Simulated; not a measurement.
**SiO (singlet): correlated methods under varied settings**

Aim: run SiO (singlet) at one geometry under a spread of methods and options, and see what each costs and gives.

Method: the settings change from run to run; program: unnamed code, Gaussian basis.

21 further runs of the same task are left out: 7 that didn't finish, 14 set aside as unsound or not needed.

### Step 1. The system

The geometry is a PBE0/def2-TZVP stationary point (not a proven minimum) of the parent state, kept for this charge and spin.

2 atoms, charge 0, spin multiplicity 1.

Atoms are counted from 1 here; the program's logs count them from 0.

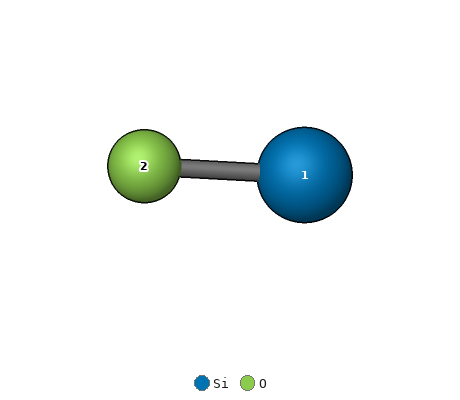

The structure; silicon blue, oxygen green; atoms are numbered from 1 in the order of the file.

Geometry (Å):

```csv
atom,x (Å),y (Å),z (Å)
Si1,0.00000,0.00000,0.00000
O2,0.00000,0.00000,1.72350
```

### Step 2. BCCD(T) on RHF/cc-pVTZ

File in.yaml:

```yaml
crystal:
  periodic: [false, false, false]
  atoms:
    - {symbol: Si, position_ang: [0.000000, 0.000000, 0.000000]}
    - {symbol: O, position_ang: [0.000000, 0.000000, 1.723500]}
basis:
  gaussian: {orbitals: cc-pVTZ, fitting: {mean_field: def2-universal-jkfit}}
magnetization: {spin_polarized: false}
correlation: {method: bccd_t, electrons: valence}
```

Launch:

```console
dft run in.yaml --threads 1 --pin off --events-out ev --progress --plain --max-ram 2393MiB
```

Output:

```text
Functional definition: HF
  name "HF"
  cite "Fock, Z. Phys. 61, 126 (1930) doi:10.1007/BF01340294"
  parent pbe
  exchange = exact_x
  correlation = 0
205 factors; integrals over basis functions are off by at most 6.8e-1 eV
mean field evaluation 1: about -9892.9831 eV, gradient 5.2e1 eV
mean field evaluation 2: about -9881.8379 eV, gradient 9.1e1 eV
mean field evaluation 4: about -9899.1792 eV, gradient 9.6e-1 eV
mean field evaluation 8: about -9892.9831 eV, gradient 5.2e1 eV
mean field -9899.18630756 eV, -363.7883868933 hartree, gradient 9.9e-7 eV, S^2 0.000000; 0 other end points of the search recorded, 0 dependent functions left out; unrestricted orbitals would lower it
mean field evaluation 16: about -9899.0971 eV, gradient 3.2e0 eV
6 core orbitals not correlated: weight in the atoms' cores, before any rotation towards them, 1.000 or more for the frozen orbitals, at most 0.000 for the correlated occupied ones
reference -9899.18630756 eV, -363.7883868933 hartree; 5, 5 occupied and 53, 53 virtual orbitals, 205 factors
second order -9.87325633 eV of doubles, -0.00000000 eV of singles
cycle   1  -8.69524961 eV  change     1.2e0 eV  update   2.0e-1
cycle   2  -9.38402444 eV  change   -6.9e-1 eV  update   1.7e-1
cycle   3  -9.60007051 eV  change   -2.2e-1 eV  update   4.7e-2
cycle   4  -9.59469051 eV  change    5.4e-3 eV  update   2.5e-2
cycle   5  -9.57866960 eV  change    1.6e-2 eV  update   5.4e-3
cycle   6  -9.57886346 eV  change   -1.9e-4 eV  update   3.3e-3
cycle   7  -9.57899105 eV  change   -1.3e-4 eV  update   1.3e-3
cycle   8  -9.57728479 eV  change    1.7e-3 eV  update   3.5e-4
cycle   9  -9.57724002 eV  change    4.5e-5 eV  update   9.4e-5
cycle  10  -9.57727850 eV  change   -3.8e-5 eV  update   3.8e-5
cycle  11  -9.57722471 eV  change    5.4e-5 eV  update   1.5e-5
cycle  12  -9.57722920 eV  change   -4.5e-6 eV  update   7.4e-6
perturbative correction -0.74848580 eV, -0.0275063458 hartree
Total energy: -9909.51202256 eV, -364.1678499206 hartree
```

Wall time 0.51 s (1 thread of Arm Neoverse V2, shared host).

From the report: correlation -10.3257 eV; largest double amplitude 0.07.

### Step 3. BCCD(T) on UHF/aug-cc-pVDZ

File in.yaml:

```yaml
crystal:
  periodic: [false, false, false]
  atoms:
    - {symbol: Si, position_ang: [0.000000, 0.000000, 0.000000]}
    - {symbol: O, position_ang: [0.000000, 0.000000, 1.723500]}
basis:
  gaussian: {orbitals: aug-cc-pVDZ}
magnetization: {spin_polarized: true, initial_magnetization: 0}
correlation: {method: bccd_t, electrons: outside_noble_gas}
```

Same command.

Output:

```text
Functional definition: HF
  name "HF"
  cite "Fock, Z. Phys. 61, 126 (1930) doi:10.1007/BF01340294"
  parent pbe
  exchange = exact_x
  correlation = 0
499 factors; integrals over basis functions are off by at most 1.1e-3 eV
mean field evaluation 1: about -9892.0860 eV, gradient 3.7e1 eV
mean field evaluation 2: about -9892.0865 eV, gradient 3.7e1 eV
mean field evaluation 4: about -9898.4295 eV, gradient 2.8e0 eV
mean field evaluation 8: about -9898.5090 eV, gradient 1.1e-3 eV
mean field evaluation 16: about -9898.5133 eV, gradient 2.9e-1 eV
mean field evaluation 32: about -9898.5854 eV, gradient 2.8e-4 eV
mean field evaluation 64: about -9898.5646 eV, gradient 4.1e-1 eV
mean field evaluation 96: about -9892.7762 eV, gradient 2.9e-2 eV
mean field evaluation 128: about -9898.5854 eV, gradient 1.5e-6 eV
mean field evaluation 160: about -9897.9420 eV, gradient 5.0e0 eV
mean field evaluation 192: about -9898.4686 eV, gradient 2.4e0 eV
mean field evaluation 224: about -9892.5860 eV, gradient 1.1e0 eV
mean field evaluation 256: about -9898.5854 eV, gradient 6.1e-4 eV
mean field evaluation 288: about -9888.2301 eV, gradient 8.1e-2 eV
mean field evaluation 320: about -9896.9767 eV, gradient 4.4e-3 eV
mean field evaluation 352: about -9898.5776 eV, gradient 3.0e-1 eV
mean field evaluation 384: about -9893.5405 eV, gradient 2.2e-1 eV
mean field evaluation 416: about -9892.6049 eV, gradient 3.3e-1 eV
mean field evaluation 448: about -9892.7738 eV, gradient 2.9e-1 eV
mean field evaluation 480: about -9891.7600 eV, gradient 4.4e-1 eV
mean field evaluation 512: about -9891.7497 eV, gradient 8.2e-1 eV
mean field evaluation 544: about -9893.9630 eV, gradient 1.1e0 eV
mean field evaluation 576: about -9891.3183 eV, gradient 4.5e-2 eV
mean field evaluation 608: about -9893.1104 eV, gradient 1.8e0 eV
mean field evaluation 640: about -9896.0028 eV, gradient 9.2e-3 eV
mean field evaluation 672: about -9892.7841 eV, gradient 2.6e-1 eV
mean field evaluation 704: about -9897.0091 eV, gradient 5.8e-1 eV
mean field evaluation 736: about -9896.0015 eV, gradient 2.2e-1 eV
mean field evaluation 768: about -9891.7660 eV, gradient 9.1e-1 eV
mean field evaluation 800: about -9898.5851 eV, gradient 5.2e-2 eV
mean field evaluation 832: about -9898.5520 eV, gradient 8.1e-1 eV
mean field -9898.58542531 eV, -363.7663048781 hartree, gradient 1.7e-6 eV, S^2 0.583754; 19 other end points of the search recorded, 0 dependent functions left out
determinant -9898.58542531 eV, -363.7663048781 hartree, with singles and doubles -9906.88917977 eV, -364.0714622260 hartree
determinant -9898.50901262 eV, -363.7634967632 hartree, with singles and doubles -9906.99132634 eV, -364.0752160433 hartree
determinant -9896.97673931 eV, -363.7071867580 hartree, with singles and doubles -9903.43562629 eV, -363.9445464765 hartree
determinant -9896.00278311 eV, -363.6713945277 hartree, with singles and doubles -9902.99011022 eV, -363.9281740629 hartree
determinant -9892.77623669 eV, -363.5528211339 hartree, with singles and doubles -9899.56337985 eV, -363.8022440444 hartree
determinant -9898.58542531 eV, -363.7663048781 hartree, with singles and doubles -9906.97657668 eV, -364.0746740032 hartree
determinant -9898.50901262 eV, -363.7634967632 hartree, with singles and doubles -9906.98420947 eV, -364.0749545029 hartree
6 core orbitals not correlated: weight in the atoms' cores, before any rotation towards them, 1.000 or more for the frozen orbitals, at most 0.000 for the correlated occupied ones
reference -9898.50901262 eV, -363.7634967632 hartree; 5, 5 occupied and 39, 39 virtual orbitals, 499 factors
second order -8.60230038 eV of doubles, -0.00000000 eV of singles
cycle   1  -8.30954859 eV  change    1.7e-1 eV  update   6.0e-2
cycle   2  -8.37146319 eV  change   -6.2e-2 eV  update   3.5e-2
cycle   3  -8.39607030 eV  change   -2.5e-2 eV  update   7.9e-3
cycle   4  -8.38619518 eV  change    9.9e-3 eV  update   1.9e-3
cycle   5  -8.38589157 eV  change    3.0e-4 eV  update   1.0e-3
cycle   6  -8.38700410 eV  change   -1.1e-3 eV  update   3.5e-4
cycle   7  -8.38711795 eV  change   -1.1e-4 eV  update   1.5e-4
cycle   8  -8.38714527 eV  change   -2.7e-5 eV  update   6.2e-5
cycle   9  -8.38714735 eV  change   -2.1e-6 eV  update   2.4e-5
cycle  10  -8.38715495 eV  change   -7.6e-6 eV  update   8.2e-6
perturbative correction -0.61895962 eV, -0.0227463466 hartree
Total energy: -9907.51512719 eV, -364.0944653693 hartree
```

It took 7 s on 1 thread of Arm Neoverse V2, shared host.

From the report: ⟨S²⟩ of the determinant 0.000 (pure singlet: 0.00); correlation -9.0061 eV; largest double amplitude 0.06.

### Step 4. HF/6-31++G**

File in.yaml:

```yaml
crystal:
  periodic: [false, false, false]
  atoms:
    - {symbol: Si, position_ang: [0.000000, 0.000000, 0.000000]}
    - {symbol: O, position_ang: [0.000000, 0.000000, 1.723500]}
basis:
  gaussian: {orbitals: "6-31++G**", point_charges: [{charge: 0.50, position_ang: [2.616, -0.839, -0.194]}]}
magnetization: {spin_polarized: false}
hamiltonian: {xc: hf}
accuracy: high
output: {orbitals: {seedname: orbitals}}
```

Launched as before.

Output:

```text
Functional definition: HF
  name "HF"
  cite "Fock, Z. Phys. 61, 126 (1930) doi:10.1007/BF01340294"
  parent pbe
  exchange = exact_x
  correlation = 0
661 factors; integrals over basis functions are off by at most 3.6e-9 eV
mean field evaluation 1: about -9891.1617 eV, gradient 5.2e1 eV
mean field evaluation 2: about -9891.1682 eV, gradient 5.2e1 eV
mean field evaluation 4: about -9897.4086 eV, gradient 3.9e0 eV
mean field evaluation 8: about -9897.4855 eV, gradient 4.6e-3 eV
mean field -9897.48552272 eV, -363.7258842032 hartree, gradient 2.4e-8 eV, S^2 0.000000; 0 other end points of the search recorded, 0 dependent functions left out
reference -9897.48552272 eV, -363.7258842032 hartree; 11, 11 occupied and 31, 31 virtual orbitals, 661 factors
Total energy: -9897.48552272 eV, -363.7258842032 hartree
```

Wall time 0.27 s (1 thread of Arm Neoverse V2, shared host).

### Step 5. NEVPT2(2,7)/6-31G

File in.yaml:

```yaml
crystal:
  periodic: [false, false, false]
  atoms:
    - {symbol: Si, position_ang: [0.000000, 0.000000, 0.000000]}
    - {symbol: O, position_ang: [0.000000, 0.000000, 1.723500]}
basis:
  gaussian: {orbitals: 6-31G}
correlation: {method: sc_nevpt2, electrons: outside_noble_gas, active_space: {window: {electrons: 2, orbitals: 7}}}
scf: {lower_state_search: off}
output: {forces: true}
```

Same command.

Output:

```text
Functional definition: HF
  name "HF"
  cite "Fock, Z. Phys. 61, 126 (1930) doi:10.1007/BF01340294"
  parent pbe
  exchange = exact_x
  correlation = 0
these checks for a lower state are left out or cut short: stability, starts, cluster_reference, orbital_swaps, neighbouring_geometries, increment
215 factors; integrals over basis functions are off by at most 1.4e-4 eV
mean field evaluation 1: about -9890.0078 eV, gradient 4.9e1 eV
mean field evaluation 2: about -9890.0106 eV, gradient 4.9e1 eV
mean field evaluation 4: about -9896.1996 eV, gradient 2.5e0 eV
mean field evaluation 8: about -9896.2367 eV, gradient 1.4e-3 eV
mean field -9896.23666987 eV, -363.6799897076 hartree, gradient 3.0e-6 eV, S^2 0.000000; 0 other end points of the search recorded, 0 dependent functions left out
reference -9896.23666987 eV, -363.6799897076 hartree; 11, 11 occupied and 11, 11 virtual orbitals, 215 factors
state -9896.81076031 eV, -363.7010871421 hartree
state -9896.81076031 eV, -363.7010871421 hartree; corrected -9901.96793617 eV, -363.8906098594 hartree
WARN: 2 active orbitals are nearly empty or full. The corrections depend on them more than the energy does, and are more stable in an active space without them
the calculation of the forces begins
Total energy: -9901.96793617 eV, -363.8906098594 hartree
Atom 0 at     0.000000     0.000000     0.000000 Å, force     0.000000    -0.000000     4.204648 eV/Å
Atom 1 at     0.000000     0.000000     1.723500 Å, force    -0.000000    -0.000000    -4.204648 eV/Å
Dipole moment:     0.000000     0.000000    -0.681757 e Å
Checks for a lower state left out: stability, starts, cluster_reference, orbital_swaps, neighbouring_geometries, increment
```

Wall time 0.24 s (1 thread of Arm Neoverse V2, shared host).

From the report: 17 determinants; active occupations 1.95, 0.02, 0.02, 0.01, 0.00, 0.00, 0.00. The report marks this result as in doubt.

### Step 6. BCCD(T) on UHF/cc-pVDZ

File in.yaml:

```yaml
crystal:
  periodic: [false, false, false]
  atoms:
    - {symbol: Si, position_ang: [0.000000, 0.000000, 0.000000]}
    - {symbol: O, position_ang: [0.000000, 0.000000, 1.723500]}
basis:
  gaussian: {orbitals: cc-pVDZ}
magnetization: {spin_polarized: true, initial_magnetization: 0}
correlation: {method: bccd_t, electrons: outside_noble_gas}
```

Launched as before.

Output:

```text
Functional definition: HF
  name "HF"
  cite "Fock, Z. Phys. 61, 126 (1930) doi:10.1007/BF01340294"
  parent pbe
  exchange = exact_x
  correlation = 0
314 factors; integrals over basis functions are off by at most 6.1e-4 eV
mean field evaluation 1: about -9891.9818 eV, gradient 3.5e1 eV
mean field evaluation 2: about -9891.9979 eV, gradient 3.5e1 eV
mean field evaluation 4: about -9898.0234 eV, gradient 2.3e0 eV
mean field evaluation 8: about -9898.0912 eV, gradient 1.8e-1 eV
mean field evaluation 16: about -9898.1136 eV, gradient 1.2e0 eV
mean field evaluation 32: about -9898.2723 eV, gradient 1.4e-6 eV
mean field evaluation 64: about -9898.0853 eV, gradient 6.4e-1 eV
mean field evaluation 96: about -9896.6116 eV, gradient 2.9e-6 eV
mean field evaluation 128: about -9898.2596 eV, gradient 4.5e-1 eV
mean field evaluation 160: about -9889.0264 eV, gradient 2.1e1 eV
mean field evaluation 192: about -9889.1068 eV, gradient 2.3e1 eV
mean field evaluation 224: about -9895.2220 eV, gradient 1.3e1 eV
mean field evaluation 256: about -9898.2723 eV, gradient 1.4e-6 eV
mean field evaluation 288: about -9894.7472 eV, gradient 1.8e1 eV
mean field evaluation 320: about -9898.2516 eV, gradient 5.9e-1 eV
mean field evaluation 352: about -9898.2723 eV, gradient 2.0e-2 eV
mean field evaluation 384: about -9898.0845 eV, gradient 1.9e0 eV
mean field evaluation 416: about -9892.4456 eV, gradient 1.5e-3 eV
mean field evaluation 448: about -9891.3012 eV, gradient 1.1e1 eV
mean field evaluation 480: about -9896.6115 eV, gradient 5.9e-2 eV
mean field evaluation 512: about -9898.2720 eV, gradient 7.6e-2 eV
mean field evaluation 544: about -9892.6661 eV, gradient 2.6e-3 eV
mean field evaluation 576: about -9892.4456 eV, gradient 3.3e-4 eV
mean field evaluation 608: about -9890.7900 eV, gradient 3.1e0 eV
mean field evaluation 640: about -9895.6176 eV, gradient 1.3e0 eV
mean field evaluation 672: about -9892.4334 eV, gradient 4.0e0 eV
mean field evaluation 704: about -9898.0454 eV, gradient 3.2e-1 eV
mean field evaluation 736: about -9892.4456 eV, gradient 2.1e-3 eV
mean field evaluation 768: about -9890.9357 eV, gradient 4.9e-3 eV
mean field evaluation 800: about -9895.6751 eV, gradient 4.5e-4 eV
mean field evaluation 832: about -9898.0916 eV, gradient 1.7e-2 eV
mean field evaluation 864: about -9898.2717 eV, gradient 9.7e-2 eV
mean field evaluation 896: about -9896.6115 eV, gradient 3.8e-2 eV
mean field evaluation 928: about -9896.6112 eV, gradient 1.6e-1 eV
mean field evaluation 960: about -9897.5296 eV, gradient 4.6e0 eV
mean field evaluation 992: about -9890.9482 eV, gradient 2.8e1 eV
mean field evaluation 1024: about -9892.6532 eV, gradient 2.1e-1 eV
mean field -9898.27234239 eV, -363.7547992930 hartree, gradient 1.4e-6 eV, S^2 0.633517; 16 other end points of the search recorded, 0 dependent functions left out
determinant -9898.27234239 eV, -363.7547992930 hartree, with singles and doubles -9906.09026790 eV, -364.0421027562 hartree
determinant -9898.09160618 eV, -363.7481573595 hartree, with singles and doubles -9906.17274384 eV, -364.0451336912 hartree
determinant -9896.61156600 eV, -363.6937668863 hartree, with singles and doubles -9902.67195620 eV, -363.9164821182 hartree
determinant -9895.67506254 eV, -363.6593510190 hartree, with singles and doubles -9902.20461892 eV, -363.8993077901 hartree
determinant -9892.44558077 eV, -363.5406697527 hartree, with singles and doubles -9898.81570933 eV, -363.7747676596 hartree
determinant -9898.27234239 eV, -363.7547992930 hartree, with singles and doubles -9906.17540552 eV, -364.0452315061 hartree
determinant -9898.09160618 eV, -363.7481573595 hartree, with singles and doubles -9906.17213310 eV, -364.0451112468 hartree
6 core orbitals not correlated: weight in the atoms' cores, before any rotation towards them, 1.000 or more for the frozen orbitals, at most 0.000 for the correlated occupied ones
reference -9898.27234239 eV, -363.7547992930 hartree; 5, 5 occupied and 21, 21 virtual orbitals, 314 factors
second order -6.42896417 eV of doubles, -0.00000000 eV of singles
cycle   1  -7.11557649 eV  change    7.9e-1 eV  update   1.6e-1
cycle   2  -7.75159872 eV  change   -6.4e-1 eV  update   1.2e-1
cycle   3  -7.83158550 eV  change   -8.0e-2 eV  update   3.0e-2
cycle   4  -7.79328105 eV  change    3.8e-2 eV  update   2.1e-2
cycle   5  -7.79062977 eV  change    2.7e-3 eV  update   1.5e-2
cycle   6  -7.80426459 eV  change   -1.4e-2 eV  update   9.9e-3
cycle   7  -7.80391673 eV  change    3.5e-4 eV  update   5.0e-3
cycle   8  -7.80017261 eV  change    3.7e-3 eV  update   2.8e-3
cycle   9  -7.79979758 eV  change    3.8e-4 eV  update   1.8e-3
cycle  10  -7.79852168 eV  change    1.3e-3 eV  update   1.2e-3
cycle  11  -7.79716747 eV  change    1.4e-3 eV  update   7.3e-4
cycle  12  -7.79858598 eV  change   -1.4e-3 eV  update   4.3e-4
cycle  13  -7.79790418 eV  change    6.8e-4 eV  update   2.6e-4
cycle  14  -7.79800636 eV  change   -1.0e-4 eV  update   1.3e-4
cycle  15  -7.79809844 eV  change   -9.2e-5 eV  update   5.4e-5
cycle  16  -7.79811165 eV  change   -1.3e-5 eV  update   2.7e-5
cycle  17  -7.79811731 eV  change   -5.7e-6 eV  update   1.8e-5
cycle  18  -7.79812061 eV  change   -3.3e-6 eV  update   1.2e-5
cycle  19  -7.79812387 eV  change   -3.3e-6 eV  update   6.2e-6
perturbative correction -0.59976348 eV, -0.0220409013 hartree
Total energy: -9906.67022974 eV, -364.0634159608 hartree
```

It took 2.4 s on 1 thread of Arm Neoverse V2, shared host.

From the report: ⟨S²⟩ of the determinant 0.634 (pure singlet: 0.00); correlation -8.3979 eV; largest double amplitude 0.09. The determinant is far from a pure spin state, so its energy mixes those of several spin states (harmless only where they are near-degenerate, as at dissociation).

### Step 7. The runs in one table

 † marks a result that the program doubts.

```csv
level,correlated,functions,energy (eV),time
BCCD(T) on RHF/cc-pVTZ,valence,64,-9909.5120,0.51 s
BCCD(T) on UHF/aug-cc-pVDZ,outside noble gas,50,-9907.5151,7 s
HF/6-31++G** (beside a point charge),,42,-9897.4855,0.27 s
"NEVPT2(2,7)/6-31G †",outside noble gas,22,-9901.9679,0.24 s
BCCD(T) on UHF/cc-pVDZ,outside noble gas,32,-9906.6702,2.4 s
```

### Step 8. Summary of results

```
quantity                            value
    runs                                5
quickest      NEVPT2(2,7)/6-31G †, 0.24 s
 slowest  BCCD(T) on UHF/aug-cc-pVDZ, 7 s
```

In words: Total energies in different bases, with other cores or another treatment of relativity can't be set against each other. BCCD(T) on UHF/aug-cc-pVDZ took 29 times as long as NEVPT2(2,7)/6-31G †; the jobs differ in more than the method.
